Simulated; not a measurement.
# Optical spectrum of BeS, level by level, part 2 of 2

How far do the settings move the optical read-outs of BeS? The cell comes from an older database entry, whose edges can differ from later determinations, mostly by under a per cent.

DFT, PBE, plane-wave PAW, default files, scalar-relativistic, independent-particle optical response without local fields.

So far. Step 4 (Functional r2SCAN): ε∞ goes from 5.72 to 5.22, the least direct gap goes from 5.65 to 6.23 eV, the onset goes from 5.65 to 6.23 eV and the main peak goes from 6.94 to 7.55 eV, at 1.7 times the base run's time. Step 6 (All-electron LAPW): ε∞ stays at 5.72 and the least direct gap stays at 5.65 eV, at about the same cost. This run lacks the estimate for the higher bands; the summed bands alone gave 5.72 in the other.

The database entry behind the starting cell differs from later determinations by our own check (0.1 to 0.3 % short, probably kX units), so it need not match the best structure at ambient conditions.

## (7) Settings drawn wide

A run with unusual but legal settings.

This step: DFT, PBE, plane-wave PAW, default files, scalar-relativistic, independent-particle optical response without local fields.

Input file input.yaml:

```yaml
crystal:
  lattice:
    - [0.0, 2.425, 2.425]
    - [2.425, 0.0, 2.425]
    - [2.425, 2.425, 0.0]
  atoms:
    - { symbol: S, position: [0.75, 0.75, 0.75] }
    - { symbol: Be, position: [0.0, 0.0, 0.0] }
kpoints:
  mp_grid: { grid: [8, 8, 8], shift: [0.5, 0.5, 0.5] }
scf:
  occupations: { method: fixed }
  eigensolver: { kind: davidson }
hamiltonian:
  xc: pbe
  pseudopotentials: { kind: paw }
  dispersion: d4
output:
  optics:
    e_range: [0, 20]
    de: 0.05
    sigma: 0.15
    nscf_kmesh: { grid: [11, 11, 11] }
    bands: auto
```

Run with:

```console
> dft run input.yaml --threads 2 --pin off --max-ram 5120MiB --backend cpu --events-out ev --progress --plain --runs-dir out
```

Numbers of over 12 decimals in the logs are rounded to 6 here.

What it wrote:

```text
[...]
Crystal: 2 atoms, lattice volume = 28.521 Å³
Basis set: ecut = 420 eV, 537 PW (Γ)
Bands: 8, of which v1, the nominal top of the filled ones, is band 4 counted from 1 (3 counted from 0)
[...]
k-points: 60 of 512 (time reversal used)
[...]
SCF 1 converged in 8 iterations: F = -997.490304 eV  dr2 = 3.05e-12
[...]
SCF converged after 8 iterations
Free energy (F): -997.490304 eV
[...]
Fermi energy:    5.285441 eV
[...]
(head of the table of spectra)
# eps_inf(xx yy zz) = 5.723976 5.723976 5.723976
# eps_inf_bands = all
# eps_inf_summed_bands(xx yy zz) = 5.716284 5.716284 5.716284
# eps_inf_completed(xx yy zz) = 5.723976 5.723976 5.723976
# k_sum = mesh_cells
# eps2_relative_error = 0.0007
# eps_inf_relative_error = 0.0037
# f_sum_n_eff(xx yy zz) = 6.938928 6.938928 6.938928 of n_electrons = 8.000000
# f_sum_n_eff_momentum_only(xx yy zz) = 9.044849 9.044849 9.044849
# n_bands = 23
# n_bands_set_by = photon_energy
# valid_up_to_ev = 33.872081
# evaluated_top_ev = 50.550000
# all_electron_strengths = true
# band_completion = completed
# lanczos_steps = 6
# wanted_up_to_ev = 25.647861
# change_inside_cells = 0.0000 (estimated)
```

The job ended after 26 s (2 threads of Arm Neoverse V1, shared host; peak memory 0.53 GiB; 51 s of CPU time).

Read-outs, printed or worked out from the files:

- electronic dielectric constant ε∞, mean over x, y and z (by symmetry where fewer were run): 5.724
- absorption onset, first axis (α over 10⁴ cm⁻¹, or the direct gap if that lies higher): 5.652 eV
- main peak of Im epsilon, first axis: 6.943 eV
- least direct gap on the mesh: 5.652 eV
- bands summed: 23
- spectra valid up to: 33.87 eV
- electrons in the f-sum: 6.939

The runs together. Im ε against photon energy; read off at these points:

```csv
photon energy (eV),base run,settings drawn wide
5,0,0
6,9.21,9.21
7,24.5,24.5
8,10.9,10.9
9,6.18,6.18
10,3.51,3.51
11,2.25,2.25
12,1.89,1.89
13,1.54,1.54
14,1.00,1.00
15,0.800,0.800
16,0.583,0.583
17,0.471,0.471
18,0.384,0.384
19,0.317,0.317
20,0.352,0.352
```

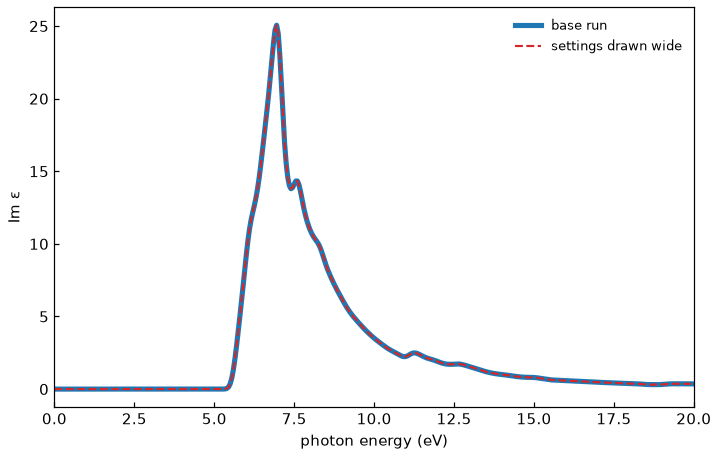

Im ε against photon energy.

ε∞ stays at 5.72, the least direct gap stays at 5.65 eV, the onset stays at 5.65 eV and the main peak stays at 6.94 eV, at 2.8 times the base run's time.

## (8) The ladder

Missteps, static runs and runs along another axis are left out of this table.

Times are for 2 threads of Arm Neoverse V1, shared host. The runs compared:

```csv
no.,run,"electronic dielectric constant ε∞, mean over x, y and z (by symmetry where fewer were run)",least direct gap on the mesh (eV),time,memory (GiB)
1,spectrum,5.724,5.652,9.3 s,0.42
2,"sum at the mesh points, shifted, 11×11×11 (k not converged)",5.725,5.634,6.7 s,0.31
3,functional r2SCAN,5.219,6.227,16 s,0.5
4,all-electron LAPW (k not converged),5.719,5.653,11 s,0.26
5,settings drawn wide,5.724,5.652,26 s,0.53
```

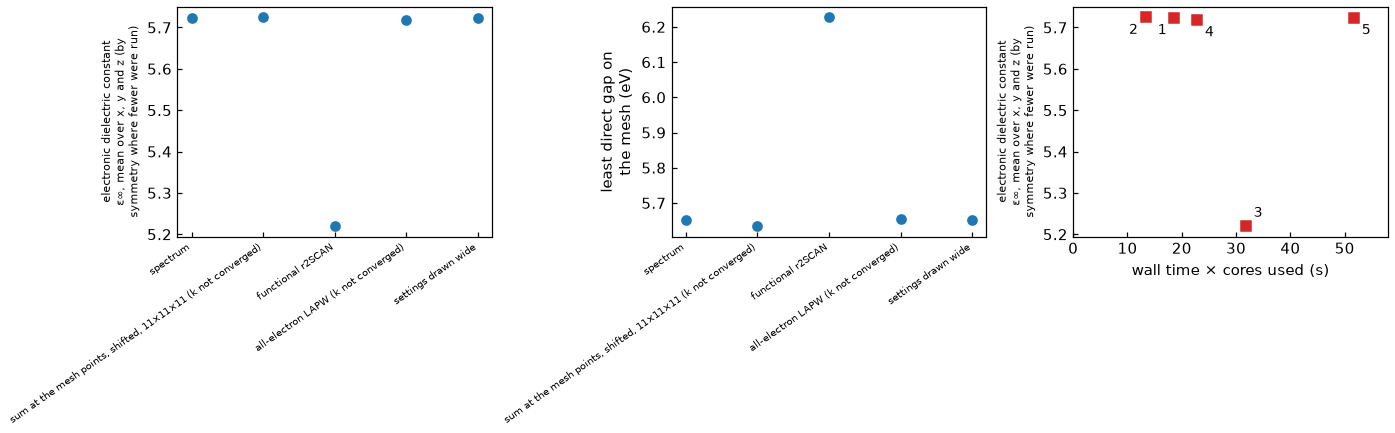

The series as plots; the last panel sets the first result against cost, with the runs numbered as in the table.

## (9) Results

```json
{
 "electronic dielectric constant ε∞, mean over x, y and z (by symmetry where fewer were run) (independent particles)": "5.72",
 "absorption onset, first axis (α over 10⁴ cm⁻¹, or the direct gap if that lies higher)": "5.65 eV",
 "main peak of Im epsilon, first axis": "6.94 eV"
}
```

What this shows: ε∞, missteps apart, moves most in “functional r2SCAN” (-9 %). It changes by under 1 % in “all-electron LAPW”, “sum at the mesh points, shifted, 11×11×11” and “settings drawn wide”. Lines 0.15 eV wide carry a tail of absorption under the direct gap, past the threshold already at 5.44 eV. Across the runs of step 8 the electronic dielectric constant ε∞, mean over x, y and z (by symmetry where fewer were run) runs from 5.22 (functional r2SCAN) to 5.72 (sum at the mesh points, shifted, 11×11×11 (k not converged)), while the wall time spans a factor of 3.9. Excitons and phonon-assisted transitions are missing, and so are local fields; PBE gaps are as a rule too small, which pulls the onset down and ε∞ up. In the base run ε includes the program's bounded estimate of what the bands above those summed add. Besides steps told in other documents, this task had 1 step that ran out of time; those not told in a step above aren't shown.

[Logs are printed without paths, hosts, clocks, repeated set-up lines and the standing remarks that a program may print on its own settings, such as how far it seeks lower states.]

[Hosts, paths, dates, database ids (printed as entryN), source tags and the programs' standing remarks are cut or masked in the printed files.]
